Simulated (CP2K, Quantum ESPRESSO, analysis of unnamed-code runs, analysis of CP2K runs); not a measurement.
# H_i (8-fold void) in SiO2 (P3_121): how far do the levels depend on the basis and the functional? (CP2K), part 2 of 2

We place the charge-transition levels of H_i (8-fold void) in SiO2 (P3_121) with atom-centred orbitals, then repeat the energies at other levels of method to see what holds. Model: a cell of 72 host atoms with 1 H put in.

CP2K 2026.2; CP2K Gaussian and plane waves DFT, PBEsol, SR-DZVP basis, GTH potentials; charged supercells in a uniform background, point-charge correction with alignment at far sites; the defect is named by its starting site, which the atom put in leaves on relaxing, at some charges or all; energies and band edges count from a defect-free reference that was run again at each level.

So far. Step 2 (Band edges): The gap at this level is 6.62 eV. The plane-wave run of the sampling test gives 5.89 eV with the same functional, on its own k-points and positions; whether basis, potentials, k-points or positions make the difference was not traced.

### Step 3. Relaxing each charge state (continued)

Level of this step: CP2K Gaussian and plane waves DFT, PBEsol, SR-DZVP basis, GTH potentials; relaxation of all atoms of a defect supercell (CP2K).

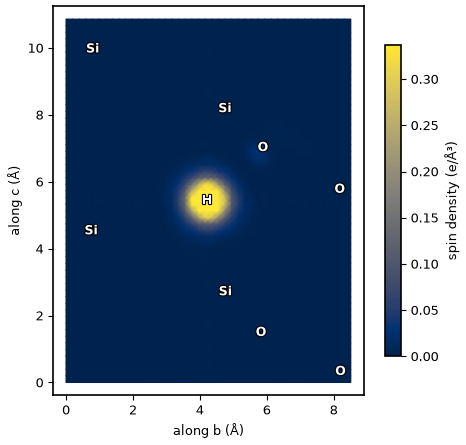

Spin density in the bc plane at fractional x = 0.920, through the centre, with atoms of Si and O and H within 0.45 Å of it.

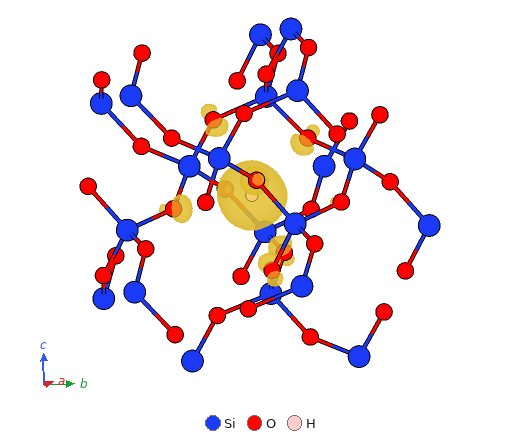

Surface of spin density = 0.038 e/Å³, which holds about 70 % of the integral of its size. Atoms within 5.5 Å of the centre are drawn.

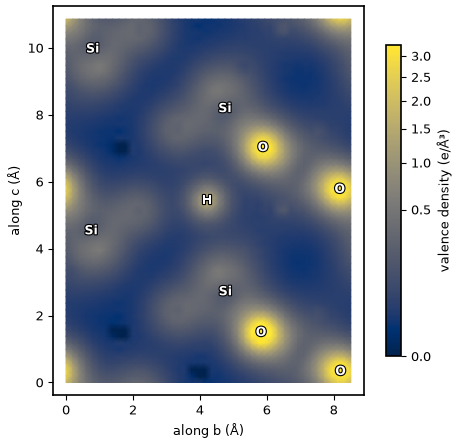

Valence density in the bc plane at fractional x = 0.920, through the centre, with atoms of Si and O and H within 0.45 Å of it. It is the smooth field of the valence electrons, not physical close to the nuclei. The colour scale is stretched toward low values.

The states that were run, at the zone centre alone, on 1 thread of Arm Neoverse V2, shared host:

| charge | moment (μB) | outcome | structures computed | largest displacement of a host atom from its site (Å) | lowest empty less highest filled level (eV) |
| --- | --- | --- | --- | --- | --- |
| −1 | 0 | converged | 27 | 0.42 | 4.61 |
| +1 | 0 | converged | 29 | 0.22 | 6.32 |
| 0 | 1 | converged | 14 | 0.11 | 3.14 |

Against the host's sites the lattice moves most at charge −1 (0.42 Å); the smallest move among the states is 0.11 Å.

At charge −1 and +1 the atom put in ends up to 1.37 Å from where it was put, so the defect's name tells the start alone.

### Step 4. Corrections and levels

A charged cell interacts with its images and the background. The point-charge term, screened by the static dielectric constant, takes that out, and the potential far from the defect is aligned with the host's. Chemical potentials: H (H2 molecule), O (O2 molecule) and Si (diamond), run alike.

By state, in eV; the first energy still holds the atoms taken out or put in:

| charge | moment (μB) | energy over the host, electrons at the valence top | point-charge term | potential shift at far sites | its spread | correction |
| --- | --- | --- | --- | --- | --- | --- |
| −1 | 0 | -10.150 | 0.449 | 0.079 | 0.135 | 0.369 |
| 0 | 1 | -12.696 | 0.000 | - | - | 0.000 |
| +1 | 0 | -17.734 | 0.449 | -0.039 | 0.093 | 0.410 |

Potentials at atomic sites for charge −1, some of the atoms; distances and the model charge refer to the site on which the defect was built:

| atom | distance from that site (Å) | potential less the host's (eV) | point-charge model (eV) |
| --- | --- | --- | --- |
| Si1 | 2.004 | 1.839 | 0.671 |
| O25 | 2.684 | 1.102 | 0.304 |
| O7 | 3.463 | -0.087 | 0.067 |
| O45 | 4.049 | -0.035 | -0.016 |
| O10 | 4.643 | 0.074 | -0.073 |
| Si22 | 5.120 | 0.529 | -0.138 |
| O71 | 5.207 | -0.150 | -0.129 |
| Si60 | 5.392 | -0.056 | -0.158 |
| Si23 | 5.702 | -0.041 | -0.200 |
| O30 | 6.130 | 0.230 | -0.215 |
| Si20 | 7.319 | -0.152 | -0.255 |

Over the charge states the far sites scatter by a standard deviation of up to 0.13 eV about the model, a measure of how poorly the alignment is known.

Limit set by the element alone; other compounds of these elements are not counted. Chemical potentials from the elements' reference states: O 0.00 eV, Si -8.13 eV, H 0.00 eV. Formation energies (O-rich), with the Fermi level at the valence top and at the conduction bottom (gap 6.62 eV):

| charge | at valence top (eV) | at conduction bottom (eV) | correction included (eV) |
| --- | --- | --- | --- |
| +1 | -1.80 | 4.83 | 0.41 |
| 0 | 2.83 | 2.83 | 0.00 |
| −1 | 5.75 | -0.88 | 0.37 |

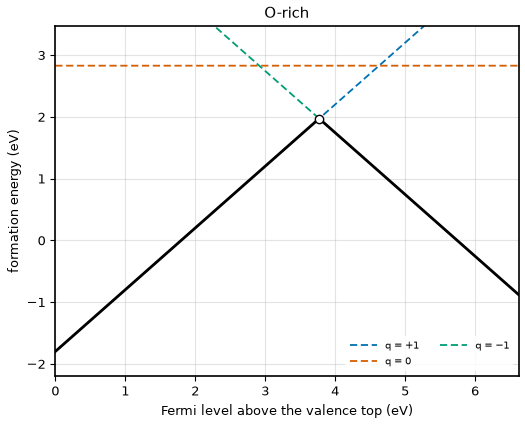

Formation energy against Fermi level; the thick line follows the lowest charge state and circles mark the transition levels.

Limit set by the element alone; other compounds of these elements are not counted. Chemical potentials from the elements' reference states: Si 0.00 eV, O -4.07 eV, H 0.00 eV. Formation energy by charge state (Si-rich; gap 6.62 eV):

| charge | at valence top (eV) | at conduction bottom (eV) | correction included (eV) |
| --- | --- | --- | --- |
| +1 | -1.80 | 4.83 | 0.41 |
| 0 | 2.83 | 2.83 | 0.00 |
| −1 | 5.75 | -0.88 | 0.37 |

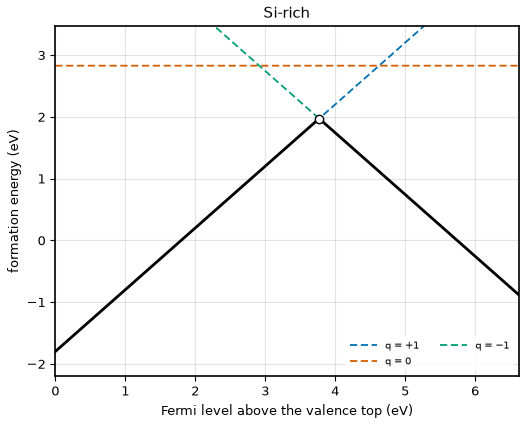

Formation energy against Fermi level; the thick line follows the lowest charge state and circles mark the transition levels.

So at this level: (+1/0) at 4.63 eV (5.04 without the correction) and (0/−1) at 2.92 eV (2.55 without the correction), in a gap of 6.62 eV. Charge 0 is not the lowest at any Fermi level, so the levels next to it are not crossed: the charge changes at (+1/−1), 3.77 eV. At the zone centre alone a defect band is sampled at one point, which in cells of this size can move these levels by tenths of an eV or more.

### Step 5. CP2K, HSE06, UZH-DZVP, ADMM, Γ

PBEsol makes the gap too small and spreads bound carriers. HSE06 mixes in exact exchange, which the auxiliary density matrix method (ADMM) makes affordable here, with the basis and potentials made for hybrids (UZH-DZVP); a short PBE run supplies the starting orbitals and screens the integrals. The structures are kept, so only the electrons respond.

Input file defect.inp:

```
&GLOBAL
  PROJECT defect
  RUN_TYPE ENERGY
  PRINT_LEVEL LOW
&END GLOBAL
&FORCE_EVAL
  METHOD QS
  &DFT
    BASIS_SET_FILE_NAME BASIS_MOLOPT_UZH
    BASIS_SET_FILE_NAME BASIS_ADMM_UZH
    POTENTIAL_FILE_NAME POTENTIAL_UZH
    CHARGE 1
    &AUXILIARY_DENSITY_MATRIX_METHOD
      ADMM_TYPE ADMM2
      EXCH_CORRECTION_FUNC PBEX
    &END AUXILIARY_DENSITY_MATRIX_METHOD
    WFN_RESTART_FILE_NAME start-RESTART.wfn
    &MGRID
      CUTOFF 500
      REL_CUTOFF 45
      NGRIDS 5
    &END MGRID
    &QS
      METHOD GPW
      MIN_PAIR_LIST_RADIUS -1
      EPS_DEFAULT 1.0E-10
    &END QS
    &SCF
      SCF_GUESS RESTART
      EPS_SCF 1.0E-6
      MAX_SCF 16
      &OT ON
        MINIMIZER DIIS
        PRECONDITIONER FULL_SINGLE_INVERSE
        ENERGY_GAP 0.001
      &END OT
      &OUTER_SCF ON
        EPS_SCF 1.0E-6
        MAX_SCF 12
      &END OUTER_SCF
    &END SCF
    &XC
      &XC_FUNCTIONAL
        &HYB_GGA_XC_HSE06
        &END HYB_GGA_XC_HSE06
      &END XC_FUNCTIONAL
      &HF
        FRACTION 0.25
        &SCREENING
          EPS_SCHWARZ 1.0E-6
          SCREEN_ON_INITIAL_P T
        &END SCREENING
        &MEMORY
          MAX_MEMORY 1265
        &END MEMORY
        &INTERACTION_POTENTIAL
          POTENTIAL_TYPE SHORTRANGE
          OMEGA 0.11
        &END INTERACTION_POTENTIAL
      &END HF
    &END XC
    &PRINT
      &MULLIKEN ON
        &EACH
          QS_SCF 0
          GEO_OPT 0
          CELL_OPT 0
          MD 0
        &END EACH
        ADD_LAST NUMERIC
      &END MULLIKEN
      &MO_CUBES ON
        NHOMO 8
        NLUMO 5
        WRITE_CUBE F
        &EACH
          QS_SCF 0
          GEO_OPT 0
          CELL_OPT 0
          MD 0
        &END EACH
        ADD_LAST NUMERIC
      &END MO_CUBES
      &E_DENSITY_CUBE ON
        STRIDE 2 2 2
        &EACH
          QS_SCF 0
          GEO_OPT 0
          CELL_OPT 0
          MD 0
        &END EACH
        ADD_LAST NUMERIC
      &END E_DENSITY_CUBE
      &V_HARTREE_CUBE ON
        STRIDE 2 2 2
        &EACH
          QS_SCF 0
          GEO_OPT 0
          CELL_OPT 0
          MD 0
        &END EACH
        ADD_LAST NUMERIC
      &END V_HARTREE_CUBE
    &END PRINT
  &END DFT
  &SUBSYS
    &CELL
      A 9.8299324000 0.0000000000 0.0000000000
      B 0.0000000000 8.5129712000 0.0000000000
      C 0.0000000000 0.0000000000 10.8626022000
      PERIODIC XYZ
    &END CELL
    &COORD
      Si  1.3923050000 2.2730150000 0.0163380000
      Si  3.7950130000 6.5406640000 0.0085390000
[... 10 atom lines left out ...]
      O   1.3802960000 1.1947220000 1.2318790000
[... 11 atom lines left out ...]
      O   0.3682770000 1.7037780000 9.7100860000
[... 20 atom lines left out ...]
      O   8.1579580000 7.9373810000 0.6161510000
[... 1 atom line left out ...]
      O   8.7404630000 2.9755140000 2.2387150000
[... 23 atom lines left out ...]
      O   7.7713370000 2.4091540000 10.4369940000
      H   8.2939070000 2.5739800000 0.4258110000
    &END COORD
    &KIND Si
      BASIS_SET DZVP-MOLOPT-PBE0-GTH-q4
      POTENTIAL GTH-PBE0-q4
      BASIS_SET AUX_FIT admm-dz-q4
    &END KIND
    &KIND O
      BASIS_SET DZVP-MOLOPT-PBE0-GTH-q6
      POTENTIAL GTH-PBE0-q6
      BASIS_SET AUX_FIT admm-dz-q6
    &END KIND
    &KIND H
      BASIS_SET DZVP-MOLOPT-PBE0-GTH-q1
      POTENTIAL GTH-PBE0-q1
      BASIS_SET AUX_FIT admm-dz-q1
    &END KIND
    &PRINT
      &ATOMIC_COORDINATES ON
      &END ATOMIC_COORDINATES
      &CELL ON
      &END CELL
    &END PRINT
  &END SUBSYS
  &PRINT
    &FORCES ON
    &END FORCES
  &END PRINT
&END FORCE_EVAL
```

Input file start.inp:

```
&GLOBAL
  PROJECT start
  RUN_TYPE ENERGY
  PRINT_LEVEL LOW
&END GLOBAL
&FORCE_EVAL
  METHOD QS
  &DFT
    BASIS_SET_FILE_NAME BASIS_MOLOPT_UZH
    BASIS_SET_FILE_NAME BASIS_ADMM_UZH
    POTENTIAL_FILE_NAME POTENTIAL_UZH
    CHARGE 1
    &MGRID
      CUTOFF 500
      REL_CUTOFF 45
      NGRIDS 5
    &END MGRID
    &QS
      METHOD GPW
      EPS_DEFAULT 1.0E-10
    &END QS
    &SCF
      SCF_GUESS ATOMIC
      EPS_SCF 1.0E-4
      MAX_SCF 16
      &OT ON
        MINIMIZER DIIS
        PRECONDITIONER FULL_ALL
        ENERGY_GAP 0.001
      &END OT
      &OUTER_SCF ON
        EPS_SCF 1.0E-4
        MAX_SCF 12
      &END OUTER_SCF
    &END SCF
    &XC
      &XC_FUNCTIONAL PBE
      &END XC_FUNCTIONAL
    &END XC
    &PRINT
      &MULLIKEN ON
        &EACH
          QS_SCF 0
          GEO_OPT 0
          CELL_OPT 0
          MD 0
        &END EACH
        ADD_LAST NUMERIC
      &END MULLIKEN
      &MO_CUBES ON
        NHOMO 8
        NLUMO 5
        WRITE_CUBE F
        &EACH
          QS_SCF 0
          GEO_OPT 0
          CELL_OPT 0
          MD 0
        &END EACH
        ADD_LAST NUMERIC
      &END MO_CUBES
    &END PRINT
  &END DFT
  &SUBSYS
    &CELL
      A 9.8299324000 0.0000000000 0.0000000000
      B 0.0000000000 8.5129712000 0.0000000000
      C 0.0000000000 0.0000000000 10.8626022000
      PERIODIC XYZ
    &END CELL
    &COORD
      Si  1.3923050000 2.2730150000 0.0163380000
      Si  3.7950130000 6.5406640000 0.0085390000
[... 10 atom lines left out ...]
      O   1.3802960000 1.1947220000 1.2318790000
[... 11 atom lines left out ...]
      O   0.3682770000 1.7037780000 9.7100860000
[... 20 atom lines left out ...]
      O   8.1579580000 7.9373810000 0.6161510000
[... 1 atom line left out ...]
      O   8.7404630000 2.9755140000 2.2387150000
[... 23 atom lines left out ...]
      O   7.7713370000 2.4091540000 10.4369940000
      H   8.2939070000 2.5739800000 0.4258110000
    &END COORD
    &KIND Si
      BASIS_SET DZVP-MOLOPT-PBE0-GTH-q4
      POTENTIAL GTH-PBE0-q4
    &END KIND
    &KIND O
      BASIS_SET DZVP-MOLOPT-PBE0-GTH-q6
      POTENTIAL GTH-PBE0-q6
    &END KIND
    &KIND H
      BASIS_SET DZVP-MOLOPT-PBE0-GTH-q1
      POTENTIAL GTH-PBE0-q1
    &END KIND
    &PRINT
      &ATOMIC_COORDINATES ON
      &END ATOMIC_COORDINATES
      &CELL ON
      &END CELL
    &END PRINT
  &END SUBSYS
  &PRINT
    &FORCES ON
    &END FORCES
  &END PRINT
&END FORCE_EVAL
```

Run with:

```console
$ OMP_NUM_THREADS=1 cp2k.psmp -i start.inp -o start.out
$ OMP_NUM_THREADS=1 cp2k.psmp -i defect.inp -o defect.out
```

Numbers of over 12 decimals in the logs are rounded to 6 here.

The program printed:

```text
CP2K| version string:                                       CP2K version 2026.2
 CP2K| Input file name                                                defect.inp

[...]
GLOBAL| Basis set file name                                    BASIS_MOLOPT_UZH
 GLOBAL| Potential file name                                       POTENTIAL_UZH
[...]
GLOBAL| Project name                                                     defect
 GLOBAL| Run type                                                         ENERGY
[...]
GLOBAL| Total number of message passing processes                             1
 GLOBAL| Number of threads for this process                                    1
[...]
CELL| Volume [angstrom^3]:                                           909.003532
 CELL| Vector a [angstrom]:       9.830     0.000     0.000   |a| =     9.829932
 CELL| Vector b [angstrom]:       0.000     8.513     0.000   |b| =     8.512971
 CELL| Vector c [angstrom]:       0.000     0.000    10.863   |c| =    10.862602
 CELL| Angle (b,c), alpha [degree]:                                    90.000000
 CELL| Angle (a,c), beta  [degree]:                                    90.000000
 CELL| Angle (a,b), gamma [degree]:                                    90.000000
 CELL| Numerically orthorhombic:                                             YES
 CELL| Periodicity                                                           XYZ

[...]
TOTAL NUMBERS AND MAXIMUM NUMBERS

  Total number of            - Atomic kinds:                                   3
                             - Atoms:                                         73
                             - Shell sets:                                    73
[...]
Hartree-Fock Exchange energy:                               -36.958355

  Total energy:                                              -868.181337

  outer SCF iter =    1 RMS gradient =   0.61E-06 energy =       -868.1813365061
  outer SCF loop converged in   1 iterations or    9 steps

 The electron density is written in Cube    file format to the file:

 defect-ELECTRON_DENSITY-1_0.cube

 !-----------------------------------------------------------------------------!
                     Mulliken Population Analysis

 #  Atom  Element  Kind  Atomic population                           Net charge
       1     Si       1          2.670728                              1.329272
       2     Si       1          2.655438                              1.344562
       3     Si       1          2.653815                              1.346185
[...]
72     O        2          6.540273                             -0.540273
      73     H        3          0.738609                              0.261391
 # Total charge                            384.000000                  1.000000

 !-----------------------------------------------------------------------------!

  Eigenvalues of the occupied subspace spin            1
 ---------------------------------------------
      -0.81241766     -0.76173227     -0.75267268     -0.74881139
      -0.74777246     -0.74273716     -0.74215297     -0.74085079
      -0.74010131     -0.73881438     -0.73181110     -0.72932697
[...]
0.01417813      0.01464319      0.01534030      0.01632777
 Fermi Energy [eV] :    0.444301

  Using OT eigensolver for additional unoccupied orbitals spin            1
  Lowest Eigenvalues of the unoccupied subspace spin            1
 -----------------------------------------------------
 OT| Eigensolver reached convergence in 95 iterations
       0.29855714      0.35337682      0.36327575      0.36733819
       0.37262907

 HOMO - LUMO gap [eV] :    7.679852

 ENERGY| Total FORCE_EVAL ( QS ) energy [hartree]           -868.181337
```

By state, in eV; the first energy still holds the atoms taken out or put in:

| charge | moment (μB) | energy over the host, electrons at the valence top | point-charge term | potential shift at far sites | its spread | correction |
| --- | --- | --- | --- | --- | --- | --- |
| −1 | 0 | -9.192 | 0.449 | 0.077 | 0.140 | 0.372 |
| 0 | 1 | -13.068 | 0.000 | - | - | 0.000 |
| +1 | 0 | -18.828 | 0.449 | -0.031 | 0.095 | 0.417 |

Against the first level the gap goes from 6.62 to 7.93 eV, and the level that moves most, (0/−1), from 2.92 to 4.25 eV; counted from the conduction bottom it moves by 0.02 eV, so it follows the conduction band more closely, by this count alone (no common zero is set between the two levels of method). Charge 0 is not the lowest at any Fermi level, so the levels next to it are not crossed: the charge changes at (+1/−1), 4.79 eV.

### Step 6. Side by side

Gap and levels in eV, each above its own valence top:

| level of method | gap | (+1/0) | (0/−1) | runs |
| --- | --- | --- | --- | --- |
| CP2K, PBEsol, SR-DZVP, Γ | 6.62 | 4.63 | 2.92 | relaxations |
| CP2K, HSE06, UZH-DZVP, ADMM, Γ | 7.93 | 5.34 | 4.25 | single points |

Formation energies in eV with the Fermi level at the valence top and the elements as references, each run at its own level:

| level of method | +1 | 0 | −1 |
| --- | --- | --- | --- |
| CP2K, PBEsol, SR-DZVP, Γ | -1.80 | 2.83 | 5.75 |
| CP2K, HSE06, UZH-DZVP, ADMM, Γ | -2.53 | 2.81 | 7.06 |

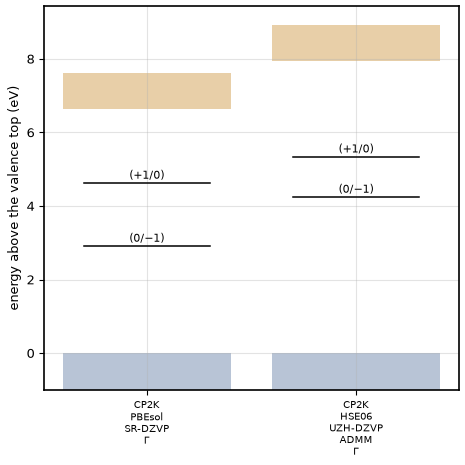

Transition levels between the valence band (below) and the conduction band (above), by level of method.

### Step 7. What came out

```
gap of the host (CP2K, PBEsol)                         : 6.62 eV
gap with HSE06                                         : 7.93 eV
level (plus 1/minus 1), CP2K, PBEsol, SR-DZVP, Γ       : 3.77 eV above the valence top
level (plus 1/minus 1), CP2K, HSE06, UZH-DZVP, ADMM, Γ : 4.79 eV above the valence top
```

In words: At the level trusted most (CP2K, HSE06, UZH-DZVP, ADMM, Γ) the charge changes at 4.79 eV (+1/−1) above the valence top, in a gap of 7.93 eV. HSE06, with its own basis and potentials, opens the gap by 1.31 eV, and the levels move by 0.71 to 1.33 eV against the valence top (levels between neighbouring charges, crossed or not); a relaxation under the hybrid, not done here, would move them further. CP2K warns that the screened exchange reaches further than half the cell and that total energies may suffer; neither this nor the small auxiliary basis was tested against a larger cell or plane waves, so the hybrid's gap and levels are rough. The formation energy turns negative for some Fermi levels (O-rich), which would push the Fermi level away from there. The formation energy turns negative for some Fermi levels (Si-rich), which would push the Fermi level away from there. Only the charges −1, 0 and +1 were placed; others may be stable too. With its standard share of exact exchange, a screened hybrid still makes the gap of so wide-gap an insulator too small, which bears on the distance of the levels from both edges. What this leaves open: sampling at the zone centre alone can move energies of charged and open-shell states by tenths of an eV or more in cells of this size; the images are only 8.5 Å apart; where a gas molecule sets a chemical potential or the host's formation energy, its binding is uncorrected.

[Logs are printed without paths, hosts, clocks, repeated set-up lines and the standing remarks that a program may print on its own settings, such as how far it seeks lower states.]

[Hosts, paths, dates, database ids (printed as entryN), source tags and the programs' standing remarks are cut or masked in the printed files.]

[For some hosts the program warned that the k-mesh of the response run may be too coarse for force constants and the static dielectric constant; such warnings are not shown here.]

[Charge tables in the logs are Mulliken or Hirshfeld populations, whose sizes and signs can differ; where basis functions stand at a vacancy, SIESTA counts their charge against the missing atom's valence.]

[In relaxation paths of CP2K, step 0 can be the structure after the first move, since the trajectory file begins there, and the last row can be the final structure solved once more.]

[This study's Quantum ESPRESSO runs used version 7.5.]
